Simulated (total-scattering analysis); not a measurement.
# Liquid Rb₀.₃₈I₀.₃₂Br₀.₁₈K₀.₁₂: structure factor

Liquid Rb₀.₃₈I₀.₃₂Br₀.₁₈K₀.₁₂ at 1200 K, in a periodic box of 600 atoms; classical molecular dynamics, Lennard-Jones and Coulomb ion parameters for SPC/E (Joung and Cheatham, J. Phys. Chem. B 112, 9020 (2008)), full charges. The density is 2.27 g/cm³. All curves are averages over 8.4 ps. How it was made: 600 atoms placed at random at 2.91 g/cm³, melted at 1800 K for 8 ps, cooled at 100 K/ps. Whether it lies above its melting point isn't tested.

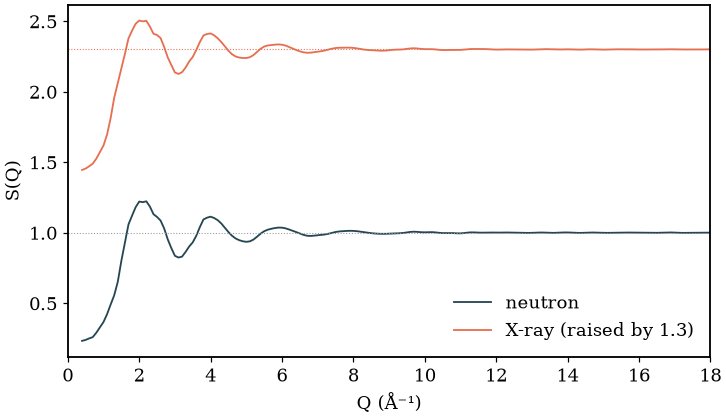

The X-ray curve is highest at Q = 2.01 Å⁻¹ (S ≈ 1.2), the neutron curve at 2.19 Å⁻¹ (S ≈ 1.2). The two differ because they weigh the pairs of atoms differently: I–I counts for 18 % with X-rays (at Q = 0, by the numbers of electrons) and 8 % with neutrons, Rb–Rb for 12 % and 19 %. A peak at 2.01 Å⁻¹, the first clear one of the X-ray curve, means a repeat length of 2π/2.01 = 3.13 Å.

| pair (the largest shares) | share for X-rays at Q = 0 (%) | share for neutrons (%) |
| --- | --- | --- |
| Rb–I | 30.1 | 24.7 |
| Rb–Rb | 12.3 | 19.4 |
| I–I | 18.4 | 7.9 |
| Rb–Br | 11.2 | 17.9 |
| I–Br | 13.7 | 11.4 |
| Rb–K | 4.2 | 6.7 |

Values given without a source come from calculations.

Cost of the run (LAMMPS, dynamics of 15142 steps in all, K25Rb75I64Br36, 600 atoms): 21 s of wall time on 1 thread of Arm Neoverse V2, shared host.
